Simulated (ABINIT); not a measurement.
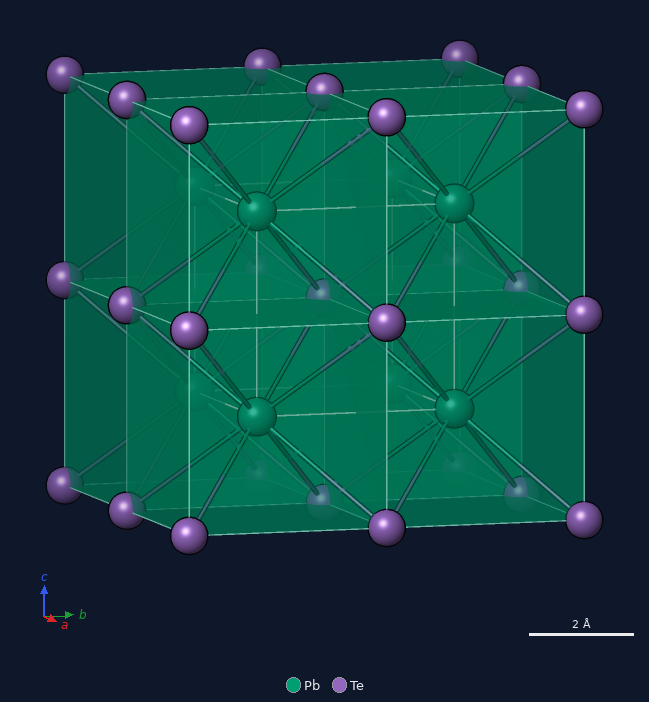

*The structure as given in the input (polyhedral view of the cell of the calculation, seen slightly off an axis; polyhedra are completed across the faces of the cell).*

**Band-structure run, with input and output: PbTe (part 1 of 4)**

- system: PbTe (Pm-3m, 2 atoms in the cell)
- method: Kohn-Sham DFT of a periodic cell, r2SCAN, JTH PAW PBE v2.0 sp, no spin polarisation (ABINIT 10.8.3)

The structure derives from a Materials Project entry.

### Input
```
ndtset 2

pp_dirpath "./"
pseudos "Pb.GGA_PBE-JTH_sp.xml, Te.GGA_PBE-JTH.xml"

acell 4.002287 4.002287 4.002287 Angstrom
rprim
     1.0000000000     0.0000000000     0.0000000000
     0.0000000000     1.0000000000     0.0000000000
     0.0000000000     0.0000000000     1.0000000000
ntypat 2
znucl 82 52
natom 2
typat 1 2
xcart
     0.0000000000     0.0000000000     0.0000000000
     3.7816131511     3.7816131511     3.7816131511

ecut 18.0
pawecutdg 36.0

ixc -497498
usekden 1
pawxcdev 0

occopt 3
tsmear 0.05 eV

nstep 100

iomode 3
prtwf 0
prteig 0
prtebands 0
enunit 1
prtden1 1
prtkden1 1

kptopt1 1
ngkpt1 7 7 7
nshiftk1 1
shiftk1 0.0 0.0 0.0
nband1 9
tolvrs1 1.0e-7

iscf2 -2
getden2 1
getkden2 1
nband2 13
nbdbuf2 2
tolwfr2 1.0e-12
kptopt2 -5
ndivsm2 8
prteig2 1
kptbounds2
     0.0000000000     0.0000000000     0.0000000000
     0.0000000000     0.5000000000     0.0000000000
     0.5000000000     0.5000000000     0.0000000000
     0.0000000000     0.0000000000     0.0000000000
     0.5000000000     0.5000000000     0.5000000000
     0.0000000000     0.5000000000     0.0000000000
```

Hardware: 1 thread of Arm Neoverse V2, 24 GiB of memory available, shared host.

Run as:
```bash
abinit run.abi > log 2>&1
```

### Output
```
.Version 10.8.3 of ABINIT
 DATASET    1 : space group Pm -3 m (#221); Bravais cP (primitive cubic)
================================================================================
 Values of the parameters that define the memory need for DATASET  1.
     intxc =       0    ionmov =       0      iscf =      17    lmnmax =      13
     lnmax =       5     mgfft =      30  mpssoang =       3    mqgrid =    3001
     natom =       2  nloc_mem =       2    nspden =       1   nspinor =       1
    nsppol =       1      nsym =      48    n1xccc =       1    ntypat =       2
    occopt =       3   xclevel =       2
       mpw =        1592          nfft =       27000          nkpt =          20
 PAW method is used; the additional fine FFT grid is defined by:
   mgfftf=        45    nfftf =     91125
================================================================================
================================================================================

 DATASET    2 : space group Pm -3 m (#221); Bravais cP (primitive cubic)
================================================================================
 Values of the parameters that define the memory need for DATASET  2.
     intxc =       0    ionmov =       0      iscf =      -2    lmnmax =      13
     lnmax =       5     mgfft =      30  mpssoang =       3    mqgrid =    3001
     natom =       2  nloc_mem =       2    nspden =       1   nspinor =       1
    nsppol =       1      nsym =      48    n1xccc =       1    ntypat =       2
    occopt =       3   xclevel =       2
       mpw =        1600          nfft =       27000          nkpt =          53
 PAW method is used; the additional fine FFT grid is defined by:
   mgfftf=        45    nfftf =     91125
================================================================================
================================================================================

--------------------------------------------------------------------------------
------------- Echo of variables that govern the present computation ------------
--------------------------------------------------------------------------------
 -outvars: echo values of preprocessed input variables --------
            acell      7.5632263073E+00  7.5632263073E+00  7.5632263073E+00 Bohr
              amu      2.07200000E+02  1.27600000E+02
             ecut      1.80000000E+01 Hartree
           enunit           1
           getden1          0
           getden2          1
          getkden1          0
          getkden2          1
             iscf1         17
             iscf2         -2
                       outvar_i_n : Printing only first  50 k-points.
              ixc     -497498
           jdtset        1    2
                       outvar_i_n : Printing only first  50 k-points.
           kptopt1          1
           kptopt2         -5
         kptrlatt        7    0    0      0    7    0      0    0    7
          kptrlen1     5.29425842E+01
          kptrlen2     3.00000000E+01
            natom           2
            nband1          9
            nband2         13
           nbdbuf1          0
           nbdbuf2          2
           ndtset           2
           ndivsm1          0
           ndivsm2          8
            ngfft          30      30      30
          ngfftdg          45      45      45
             nkpt1         20
             nkpt2         53
            nstep         100
             nsym          48
           ntypat           2
           occopt           3
        pawecutdg      3.60000000E+01 Hartree
         pawxcdev           0
        prtebands           0
           prteig1          0
           prteig2          1
          prtkden           1
            prtwf           0
           shiftk1     0.00000000E+00  0.00000000E+00  0.00000000E+00
           shiftk2     5.00000000E-01  5.00000000E-01  5.00000000E-01
          spgroup         221
           tolvrs1     1.00000000E-07
           tolvrs2     0.00000000E+00
           tolwfr1     0.00000000E+00
           tolwfr2     1.00000000E-12
           tsmear      1.83746611E-03 Hartree
            typat      1  2
          usekden           1
           useylm           1
                       outvars : Printing only first  50 k-points.
           xangst      0.0000000000E+00  0.0000000000E+00  0.0000000000E+00
                       2.0011435000E+00  2.0011435000E+00  2.0011435000E+00
            xcart      0.0000000000E+00  0.0000000000E+00  0.0000000000E+00
                       3.7816131536E+00  3.7816131536E+00  3.7816131536E+00
             xred      0.0000000000E+00  0.0000000000E+00  0.0000000000E+00
                       5.0000000000E-01  5.0000000000E-01  5.0000000000E-01
            znucl       82.00000   52.00000

================================================================================

 chkinp: Checking input parameters for consistency, jdtset=   1.

 chkinp: Checking input parameters for consistency, jdtset=   2.

================================================================================
== DATASET  1 ==================================================================

--- !DatasetInfo
iteration_state: {dtset: 1, }
dimensions: {natom: 2, nkpt: 20, mband: 9, nsppol: 1, nspinor: 1, nspden: 1, mpw: 1592, }
cutoff_energies: {ecut:  18.0, pawecutdg:  36.0, }
electrons: {nelect:   1.00000000E+01, charge:   0.00000000E+00, occopt:   3.00000000E+00, tsmear:   1.83746611E-03, }
meta: {optdriver: 0, ionmov: 0, optcell: 0, iscf: 17, paral_kgb: 0, }
...

 Real(R)+Recip(G) space primitive vectors, cartesian coordinates (Bohr,Bohr^-1):
 R(1)=  7.5632263  0.0000000  0.0000000  G(1)=  0.1322187  0.0000000  0.0000000
 R(2)=  0.0000000  7.5632263  0.0000000  G(2)=  0.0000000  0.1322187  0.0000000
 R(3)=  0.0000000  0.0000000  7.5632263  G(3)=  0.0000000  0.0000000  0.1322187
 Unit cell volume ucvol=  4.3263464E+02 bohr^3
 Angles (23,13,12)=  9.00000000E+01  9.00000000E+01  9.00000000E+01 degrees

 Coarse grid specifications (used for wave-functions):

 getcut: wavevector=  0.0000  0.0000  0.0000  ngfft=  30  30  30
         ecut(hartree)=     18.000   => boxcut(ratio)=   2.07689

 Fine grid specifications (used for densities):

 getcut: wavevector=  0.0000  0.0000  0.0000  ngfft=  45  45  45
         ecut(hartree)=     36.000   => boxcut(ratio)=   2.15392

--- Pseudopotential description ------------------------------------------------
- pspini: atom type   1  psp file is ./Pb.GGA_PBE-JTH_sp.xml
 Pseudopotential format is: paw10
 basis_size (lnmax)=  5 (lmn_size= 13), orbitals=   0   0   1   1   2
 Spheres core radius: rc_sph= 2.91365156
 Shapefunction is SIN type: shapef(r)=[sin(pi*r/rshp)/(pi*r/rshp)]**2
 Radius for shape functions =  2.21205640
 Compensation charge density is not taken into account in XC energy/potential

- pspini: atom type   2  psp file is ./Te.GGA_PBE-JTH.xml
 Pseudopotential format is: paw10
 basis_size (lnmax)=  4 (lmn_size=  8), orbitals=   0   0   1   1
 Spheres core radius: rc_sph= 2.31107438
 Shapefunction is SIN type: shapef(r)=[sin(pi*r/rshp)/(pi*r/rshp)]**2
 Radius for shape functions =  2.10488624
 Compensation charge density is not taken into account in XC energy/potential

   1.51012653E+03                                ecore*ucvol(ha*bohr**3)
--------------------------------------------------------------------------------

================================================================================

--- !BeginCycle
iteration_state: {dtset: 1, }
solver: {iscf: 17, nstep: 100, nline: 4, wfoptalg: 10, }
tolerances: {tolvrs: 1.00E-07, }
...

     iter   Etot(hartree)      deltaE(h)  residm     nres2
 ETOT  1   64.685958425694     6.469E+01 1.470E-01 8.120E-01
 ETOT  2   64.554003756233    -1.320E-01 9.591E-03 2.258E-01
 ETOT  3   64.554827730479     8.240E-04 2.589E-03 2.990E-02
 ETOT  4   64.554621704951    -2.060E-04 1.907E-04 6.031E-03
 ETOT  5   64.554557372800    -6.433E-05 2.895E-05 1.156E-04
 ETOT  6   64.554558227756     8.550E-07 1.199E-05 3.558E-05
 ETOT  7   64.554558033979    -1.938E-07 2.106E-06 1.701E-06
 ETOT  8   64.554558035717     1.738E-09 8.891E-07 2.353E-07
 ETOT  9   64.554558035292    -4.251E-10 1.550E-07 4.044E-08

 At SCF step    9       nres2   =  4.04E-08 < tolvrs=  1.00E-07 =>converged.

Result for kinetic energy density :

--------------------------------------------------------------------------------
 Total kinetic energy density [Ha/Bohr^3]
)     Maximum=    5.6064E-02  at reduced coord.    0.5111    0.5111    0.5111
)     Minimum=    2.7234E-03  at reduced coord.    0.4889    0.0889    0.0000
   Integrated=    3.6478E+00
--------------------------------------------------------------------------------

 Cartesian components of stress tensor (hartree/bohr^3)
  sigma(1 1)=  1.14331861E-05  sigma(3 2)=  0.00000000E+00
  sigma(2 2)=  1.14331861E-05  sigma(3 1)=  0.00000000E+00
  sigma(3 3)=  1.14331861E-05  sigma(2 1)=  0.00000000E+00

--- !ResultsGS
iteration_state: {dtset: 1, }
comment   : Summary of ground state results
lattice_vectors:
- [  7.5632263,   0.0000000,   0.0000000, ]
- [  0.0000000,   7.5632263,   0.0000000, ]
- [  0.0000000,   0.0000000,   7.5632263, ]
lattice_lengths: [   7.56323,    7.56323,    7.56323, ]
lattice_angles: [ 90.000,  90.000,  90.000, ] # degrees, (23, 13, 12)
lattice_volume:   4.3263464E+02
convergence: {deltae: -4.251E-10, res2:  4.044E-08, residm:  1.550E-07, diffor: null, }
etotal    :   6.45545580E+01
entropy   :   0.00000000E+00
fermie    :  -1.41434905E-01
cartesian_stress_tensor: # hartree/bohr^3
- [  1.14331861E-05,   0.00000000E+00,   0.00000000E+00, ]
- [  0.00000000E+00,   1.14331861E-05,   0.00000000E+00, ]
- [  0.00000000E+00,   0.00000000E+00,   1.14331861E-05, ]
pressure_GPa:  -3.3638E-01
xred      :
- [  0.0000E+00,   0.0000E+00,   0.0000E+00, Pb]
- [  5.0000E-01,   5.0000E-01,   5.0000E-01, Te]
cartesian_forces: # hartree/bohr
- [ -0.00000000E+00,  -0.00000000E+00,  -0.00000000E+00, ]
- [ -0.00000000E+00,  -0.00000000E+00,  -0.00000000E+00, ]
force_length_stats: {min:   0.00000000E+00, max:   0.00000000E+00, mean:   0.00000000E+00, }
...

 Integrated electronic density in atomic spheres:
 ------------------------------------------------
 Atom  Sphere_radius  Integrated_density
    1        2.91365          2.43485092
    2        2.31107          3.15122699

================================================================================

 ----iterations are completed or convergence reached----

 Mean square residual over all n,k,spin=   12.520E-10; max=  15.499E-08
 reduced coordinates (array xred) for    2 atoms
       0.000000000000      0.000000000000      0.000000000000
       0.500000000000      0.500000000000      0.500000000000
 rms dE/dt=  0.0000E+00; max dE/dt=  0.0000E+00; dE/dt below (all hartree)
    1       0.000000000000      0.000000000000      0.000000000000
    2       0.000000000000      0.000000000000      0.000000000000

 cartesian coordinates (angstrom) at end:
    1      0.00000000000000     0.00000000000000     0.00000000000000
    2      2.00114350000000     2.00114350000000     2.00114350000000

 cartesian forces (hartree/bohr) at end:
    1     -0.00000000000000    -0.00000000000000    -0.00000000000000
    2     -0.00000000000000    -0.00000000000000    -0.00000000000000
 frms,max,avg= 0.0000000E+00 0.0000000E+00   0.000E+00  0.000E+00  0.000E+00 h/b

 cartesian forces (eV/Angstrom) at end:
    1     -0.00000000000000    -0.00000000000000    -0.00000000000000
    2     -0.00000000000000    -0.00000000000000    -0.00000000000000
 frms,max,avg= 0.0000000E+00 0.0000000E+00   0.000E+00  0.000E+00  0.000E+00 e/A
 length scales=  7.563226307281  7.563226307281  7.563226307281 bohr
              =  4.002287000000  4.002287000000  4.002287000000 angstroms
 Fermi (or HOMO) energy (eV) =  -3.84864   Average Vxc (eV)= -10.03696
 Eigenvalues (   eV  ) for nkpt=  20  k points:
 kpt#   1, nband=  9, wtk=  0.00292, kpt=  0.0000  0.0000  0.0000 (reduced coord)
 -16.49089  -10.82501   -5.51344   -5.51344   -5.51344    0.52820    0.52820    1.64743
   1.64743
 prteigrs : prtvol=0 or 1, do not print more k-points.

--- !EnergyTerms
iteration_state     : {dtset: 1, }
comment             : Components of total free energy in Hartree
kinetic             :  3.64784816417803E+00
hartree             :  5.97529181235463E-01
xc                  : -7.92473277567689E+00
Ewald energy        : -1.22984813580974E+01
psp_core            :  3.49053543562090E+00
local_psp           : -5.23879999088514E-01
PAW spherical_terms :  7.75661251099695E+01
internal            :  6.45549437581411E+01
'-kT*entropy'       : -3.15936042675195E-04
total_energy        :  6.45546278220984E+01
total_energy_eV     :  1.75662091163267E+03
...

--- !EnergyTermsDC
iteration_state     : {dtset: 1, }
comment             : '"Double-counting" decomposition of free energy'
band_energy         : -3.31603705130389E+00
Ewald energy        : -1.22984813580974E+01
psp_core            :  3.49053543562090E+00
xc_dc               : -3.14718585718395E+00
PAW spherical_terms :  7.98260428022990E+01
internal            :  6.45548739713346E+01
'-kT*entropy'       : -3.15936042675195E-04
total_energy_dc     :  6.45545580352919E+01
total_energy_dc_eV  :  1.75661901263693E+03
...

--- !EnergyTermsWithPAWCore
iteration_state     : {dtset: 1, }
comment             : 'Components of total free energy, including PAW core contributions'
Total energy        : -2.76777594694431E+04
Total energy DC     : -2.76777595392299E+04
Total energy (eV)   : -7.53150203346375E+05
Total energy DC (eV): -7.53150205245371E+05
...

 Cartesian components of stress tensor (hartree/bohr^3)
  sigma(1 1)=  1.14331861E-05  sigma(3 2)=  0.00000000E+00
  sigma(2 2)=  1.14331861E-05  sigma(3 1)=  0.00000000E+00
  sigma(3 3)=  1.14331861E-05  sigma(2 1)=  0.00000000E+00

-Cartesian components of stress tensor (GPa)         [Pressure= -3.3638E-01 GPa]
- sigma(1 1)=  3.36375948E-01  sigma(3 2)=  0.00000000E+00
- sigma(2 2)=  3.36375948E-01  sigma(3 1)=  0.00000000E+00
- sigma(3 3)=  3.36375948E-01  sigma(2 1)=  0.00000000E+00

================================================================================
== DATASET  2 ==================================================================

--- !DatasetInfo
iteration_state: {dtset: 2, }
dimensions: {natom: 2, nkpt: 53, mband: 13, nsppol: 1, nspinor: 1, nspden: 1, mpw: 1600, }
cutoff_energies: {ecut:  18.0, pawecutdg:  36.0, }
electrons: {nelect:   1.00000000E+01, charge:   0.00000000E+00, occopt:   3.00000000E+00, tsmear:   1.83746611E-03, }
meta: {optdriver: 0, ionmov: 0, optcell: 0, iscf: -2, paral_kgb: 0, }
...

 mkfilename : getden/=0, take file _DEN from output of DATASET   1.

 mkfilename : getkden/=0, take file _KDEN from output of DATASET   1.

 Real(R)+Recip(G) space primitive vectors, cartesian coordinates (Bohr,Bohr^-1):
 R(1)=  7.5632263  0.0000000  0.0000000  G(1)=  0.1322187  0.0000000  0.0000000
 R(2)=  0.0000000  7.5632263  0.0000000  G(2)=  0.0000000  0.1322187  0.0000000
 R(3)=  0.0000000  0.0000000  7.5632263  G(3)=  0.0000000  0.0000000  0.1322187
 Unit cell volume ucvol=  4.3263464E+02 bohr^3
 Angles (23,13,12)=  9.00000000E+01  9.00000000E+01  9.00000000E+01 degrees

 Coarse grid specifications (used for wave-functions):

 getcut: wavevector=  0.0000  0.0000  0.0000  ngfft=  30  30  30
         ecut(hartree)=     18.000   => boxcut(ratio)=   2.07689

 Fine grid specifications (used for densities):

 getcut: wavevector=  0.0000  0.0000  0.0000  ngfft=  45  45  45
         ecut(hartree)=     36.000   => boxcut(ratio)=   2.15392
```

Time and hardware: the r2SCAN band structure behind this (2 atoms in its input) took 76 s on one thread of Arm Neoverse V2. The machine was shared with other jobs.
